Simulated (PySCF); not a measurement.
**SeO2 (selenium dioxide) at BP86/cc-pV(T+d)Z**

Aim: a geometry optimisation of SeO2 (selenium dioxide). The job is set up through a Python script.

The calculation is run with PySCF 2.14.0.

1 further run of the same task is left out (set aside as unsound or not needed).

**Experimental background.**

NIST CCCBDB quotes, for the gas: dipole moment 2.62 D.

The results are compared with them further down.

## (1) The system as given

SeO2 has 3 atoms, charge 0, and is taken as a singlet. SMILES: `O=[Se]=O`. Geometry: a GFN2-xTB relaxation, a rough one for these elements and not checked as a minimum. The run starts from this shape.

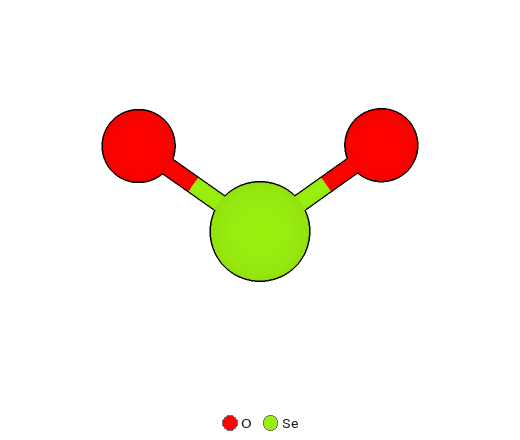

The structure, seen from a chosen angle (oxygen red, selenium green).

## (2) A structure relaxation at BP86/cc-pV(T+d)Z

Contents of calc.py:

```python
from pyscf import gto, dft
from pyscf.geomopt.geometric_solver import kernel as optimise

molecule = gto.M(
    atom='''
O      0.852361    -2.324401     0.191618
Se    -1.011797    -0.132942    -0.512456
O      0.159436     2.457362     0.320838
''',
    charge=0,
    verbose=3,
    unit='bohr',
    spin=0,
    basis='cc-pv(t+d)z',
    max_memory=1860,
)

myscf = dft.RKS(molecule)
myscf.xc = 'bp86'
myscf.grids.level = 4
myscf.conv_tol = 1e-10
converged, mol_eq = optimise(myscf, maxsteps=60, convergence_set='GAU_TIGHT')
print('converged:', converged)
print(mol_eq.tostring())

myscf.reset(mol_eq)
molecule = mol_eq
myscf.kernel()
if not myscf.converged:
    myscf = myscf.newton().run(myscf.mo_coeff, myscf.mo_occ)
etot = myscf.e_tot
print(f'total energy: {etot:.8f} hartree')
```

On the command line:

```bash
OMP_NUM_THREADS=1 python calc.py
```

What it wrote:

```text
convergence_set           GAU_TIGHT
maxiter                   60
----------------------------------------------------------
Custom engine selected.
Bonds will be generated from interatomic distances less than 1.20 times sum of covalent radii
9 internal coordinates being used (instead of 9 Cartesians)
Internal coordinate system (atoms numbered from 1):
Distance 1-2
Distance 2-3
Angle 1-2-3
Translation-X 1-3
Translation-Y 1-3
Translation-Z 1-3
Rotation-A 1-3
Rotation-B 1-3
Rotation-C 1-3
> ===== Optimization Info: ====
> Job type: Energy minimization
> Maximum number of optimization cycles: 60
> Initial / maximum trust radius (Angstrom): 0.100 / 0.300
> Convergence Criteria:
> Will converge when all 5 criteria are reached:
>  |Delta-E| < 1.00e-06
>  RMS-Grad  < 1.00e-05
>  Max-Grad  < 1.50e-05
>  RMS-Disp  < 4.00e-05
>  Max-Disp  < 6.00e-05
> === End Optimization Info ===

[... 6 lines left out ...]
converged SCF energy = -2552.32385559326
[... 16 lines left out ...]
converged SCF energy = -2552.33292706963
[... 33 lines left out ...]
converged SCF energy = -2552.33313452123
[... 33 lines left out ...]
converged SCF energy = -2552.33313468043
[... 34 lines left out ...]
converged SCF energy = -2552.33313551135
[... 33 lines left out ...]
converged SCF energy = -2552.3331360175
[... 26 lines left out ...]
Converged! =D
[... 1 line left out ...]
converged: True
O           0.45403581       -1.32021434        0.06604971
Se         -0.52587642       -0.05793661       -0.26921083
O           0.06535403        1.39407981        0.18710058
converged SCF energy = -2552.33313605325
total energy: -2552.33313605 hartree
```

Run time: 3.3 min. Hardware: 1 thread of Intel Xeon 6975P-C (Granite Rapids), shared host; peak memory 1.1 GiB.

Steps, from the record of the run:

```csv
step,energy from the first frame kept (eV),largest force (eV/Å)
0,0.0000,3.6213
1,-0.2468,0.3866
2,-0.2525,0.0283
3,-0.2525,0.0066
4,-0.2525,0.0074
5,-0.2525,0.0245
6,-0.2525,0.0327
7,-0.2525,0.0235
8,-0.2525,0.0114
9,-0.2525,0.0025
10,-0.2525,0.0028
```

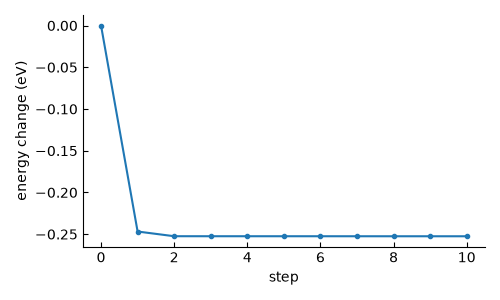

Energy along the run.

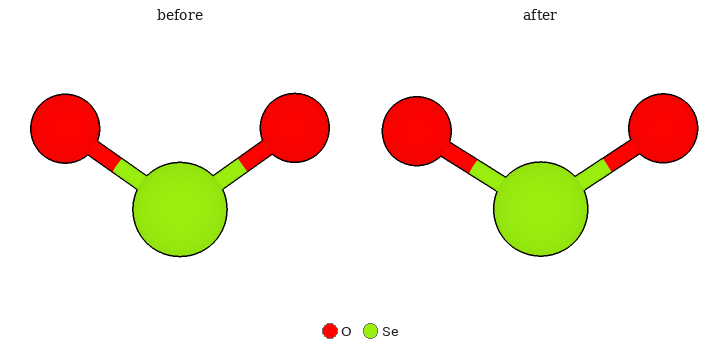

Before and after, at one scale.

After the run. Bond lengths: O1–Se2 1.633 Å, Se2–O3 1.633 Å. Angles: O1–Se2–O3 114.4°.

## (3) What came out

Level: BP86/cc-pV(T+d)Z.

| quantity | value |
| --- | --- |
| total energy at the end | -2552.33314 Eh |
| dipole moment | 2.58 D |
| HOMO energy | -7.64 eV |
| LUMO energy | -5.04 eV |
| HOMO–LUMO gap | 2.60 eV |

**Reading.** At the final geometry: Bond lengths: O1–Se2 1.633 Å, Se2–O3 1.633 Å. Angles: O1–Se2–O3 114.4°. The optimisation took 10 steps and changed the energy by -0.253 eV. Mulliken charges run from -0.39 on O3 to +0.78 on Se2; they depend strongly on the basis. The measured dipole moment is 2.62 D (NIST CCCBDB); the computed value is 0.04 D (1.4 %) too low.
